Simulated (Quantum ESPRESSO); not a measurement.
**Energy mapping worked by hand: NiS**

Aim: get Heisenberg couplings of NiS from the energies of collinear orders, with pencil and paper, and test them on an order left out of the fit.

Method: PBE with U = 6 eV on Ni d (ortho-atomic projectors); plane waves with GBRV 1.5 PBE potentials, no spin-orbit coupling, in Quantum ESPRESSO 7.5.

The database entry behind the starting cell differs from later determinations by our own check (about 0.4 % short), so it need not match the best structure at ambient conditions.

### 1. The starting structure

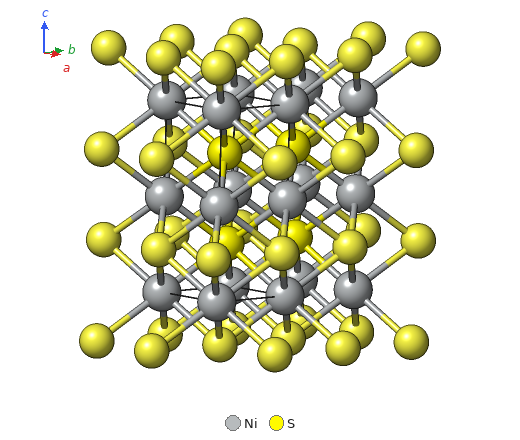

The starting structure, seen slightly off an axis (nickel light grey, sulfur yellow). 1×2×1 cells are drawn. Some periodic images of atoms are drawn too.

The cell comes from the Crystallography Open Database.

### 2. The parallel order

All energies count from this run.

File pw.in:

```
&CONTROL
  calculation = 'scf'
  prefix = 'pwscf'
  outdir = './tmp'
  pseudo_dir = './pseudo'
  disk_io = 'nowf'
/
&SYSTEM
  ibrav = 0
  nat = 4
  ntyp = 2
  ecutwfc = 40
  ecutrho = 280
  nbnd = 35
  occupations = 'smearing'
  smearing = 'fd'
  degauss = 0.00734986
  nspin = 2
  starting_magnetization(1) = 0.1111
  starting_magnetization(2) = 0
/
&ELECTRONS
  conv_thr = 8d-09
  electron_maxstep = 150
  mixing_beta = 0.3
/
ATOMIC_SPECIES
Ni     58.6934 ni_pbe_v1.4.uspp.F.UPF
S      32.0600 s_pbe_v1.4.uspp.F.UPF
CELL_PARAMETERS angstrom
   3.4250000000    0.0000000000    0.0000000000
  -1.7125000000    2.9661370080    0.0000000000
   0.0000000000    0.0000000000    5.3400000000
ATOMIC_POSITIONS crystal
Ni      0.0000000000    0.0000000000    0.0000000000
Ni      0.0000000000    0.0000000000    0.5000000000
S       0.3333333333    0.6666666667    0.2500000000
S       0.6666666667    0.3333333333    0.7500000000
K_POINTS automatic
8 8 4 0 0 0
HUBBARD {ortho-atomic}
U Ni-3d 6.0000
```

On the command line:

```sh
$ OMP_NUM_THREADS=1 mpirun -n 2 pw.x -nk 2 -in pw.in > pw.out
```

The program printed:

```text
Program PWSCF v.7.5 starts
     [... lines left out ...]
     number of atoms/cell      =            4
     [... lines left out ...]
     number of electrons       =        48.00
     number of Kohn-Sham states=           35
     kinetic-energy cutoff     =      40.0000  Ry
     charge density cutoff     =     280.0000  Ry
     scf convergence threshold =      8.0E-09
     [... lines left out ...]
     24 Sym. Ops., with inversion, found (12 have fractional translation)
     [... lines left out ...]
     number of k points=    30  Fermi-Dirac smearing, width (Ry)=  0.0073
     [... lines left out ...]
     iteration # 40     ecut=    40.00 Ry     beta= 0.30
     [... lines left out ...]
     Magnetic moment per site  (integrated on atomic sphere of radius R)
     atom   1 (R=0.287)  charge= 16.3159  magn=  1.5448
     atom   2 (R=0.287)  charge= 16.3159  magn=  1.5448
     atom   3 (R=0.287)  charge=  4.1639  magn=  0.2653
     atom   4 (R=0.287)  charge=  4.1639  magn=  0.2653
     [... lines left out ...]
     Tr[ns(  1)] (up, down, total) =   4.94396  3.43548  8.37944
     [... lines left out ...]
     Tr[ns(  2)] (up, down, total) =   4.94396  3.43548  8.37944
     [... lines left out ...]
     the Fermi energy is    12.9472 ev
!    total energy              =    -734.45993000 Ry
     estimated scf accuracy    <          3.6E-09 Ry
     smearing contrib. (-TS)   =      -0.00217899 Ry
     [... lines left out ...]
     total magnetization       =     3.85 Bohr mag/cell
     absolute magnetization    =     3.87 Bohr mag/cell
     convergence has been achieved in  40 iterations
   JOB DONE.
```

The job ended after 4.4 min (2 MPI ranks of Arm Neoverse N1, shared host; peak memory 0.29 GiB; 8.7 min of CPU time).

Spin moment in the atom's sphere by atom:

```csv
atom,spin moment in the atom's sphere (μB)
Ni1,1.54
Ni2,1.54
S3,0.27
S4,0.27
```

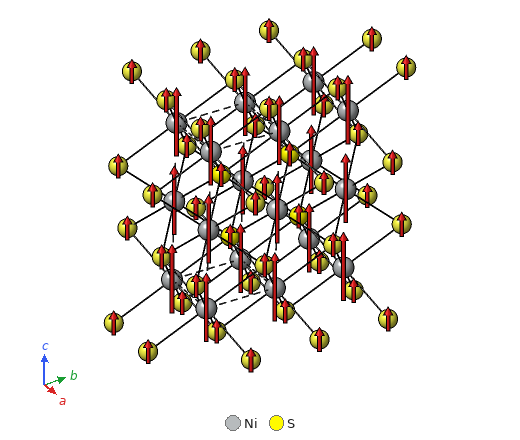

Spin moment in the atom's sphere as arrows, the longest 1.54 μB. Up and down stand for the sign. Arrows give size and sign along the axis of quantisation, drawn up and down the page. Each arrow also spans its atom, so small moments look longer than they are. 1×2×1 cells are drawn. Some periodic images of atoms are drawn too.

Numbers from this step:

| Item | Value |
| --- | --- |
| smearing term TS | 0.02965 eV |
| magnetization | 3.852 μB |
| absolute magnetization | 3.87 μB |
| final state | ferromagnetic |

### 3. The orders used for the fit

The other orders were run with the same settings, on meshes that hold the same points. Free energies are divided by the number of Ni atoms; q is in fractions of the reciprocal vectors of the first run's cell.

```csv
order,atoms,mesh,free energy (eV),eV per Ni,largest moment (μB)
F ++,4,8×8×4,-9992.8364,-4996.4182,1.54
"AF q=(0,1/2,0) +--+",8,8×4×4,-19986.2627,-4996.5657,1.47
"AF q=(0,0,1/2) +-+-",8,8×8×2,-19986.3245,-4996.5811,1.44
```

### 4. Counting neighbours

With E = −Σ J e_i·e_j over ordered pairs of unit vectors, turning a neighbour from parallel to opposed costs 2J a Ni atom. So an order lies 2 Σ n J over the parallel one, n being the opposed neighbours in each shell.

```csv
shell,distance (Å),neighbours,"opposed in AF q=(0,1/2,0) +--+","opposed in AF q=(0,0,1/2) +-+-","opposed in AF q=(0,1/2,0) +-+-"
J1,2.67,2,2,1,0
J2,3.42,6,4,0,4
J3,4.34,12,4,6,8
```

Only J1 and J2 are kept.

### 5. Solving

```
2 × 2 × J1 + 2 × 4 × J2 = -147.5 meV    (AF q=(0,1/2,0) +--+)
2 × 1 × J1 = -162.9 meV    (AF q=(0,0,1/2) +-+-)
J1 = -81.45 meV
J2 = +22.29 meV
```

### 6. The test

The couplings now give the orders that were left out:

```
2 × 4 × (+22.29) = +178.3 meV    (AF q=(0,1/2,0) +-+-)
```

The runs themselves:

```csv
order,atoms,mesh,free energy (eV),eV per Ni,largest moment (μB),over the parallel order (meV),foretold (meV)
"AF q=(0,1/2,0) +-+-",8,8×4×4,-19986.2246,-4996.5561,1.43,-137.9,+178.3
```

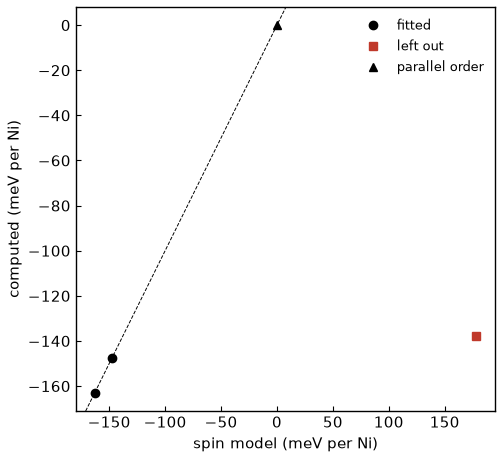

Computed energies of the orders against the model; the dashed line marks agreement.

### 7. Results

| Quantity | Value |
| --- | --- |
| J1 (Ni–Ni at 2.67 Å) | -81.5 meV |
| J2 (Ni–Ni at 3.42 Å) | 22.3 meV |
| largest miss on the orders left out | 316 meV |

The model misses the order left out by 316 meV, 194 % of the largest energy difference, so it fails: these couplings alone don't describe the crystal. The largest moment changes by 7.7 % between the orders. Shells that were dropped are folded into the couplings or show in the miss. Energies are free energies at an electronic temperature of 1160 K, which lowers moments and differences where the moments are itinerant.

[Logs and program files are shortened in this print: banners, set-up blocks, solver, clock and traceback lines can be left out without a mark of their own.]

[Logs are printed without paths, hosts, clocks, repeated set-up lines and the standing remarks that a program may print on its own settings, such as how far it seeks lower states.]

[Hosts, paths, dates, database ids (printed as entryN), source tags and the programs' standing remarks are cut or masked in the printed files.]

[Where a cell is said to come from a database of computed structures, the database is the Materials Project.]
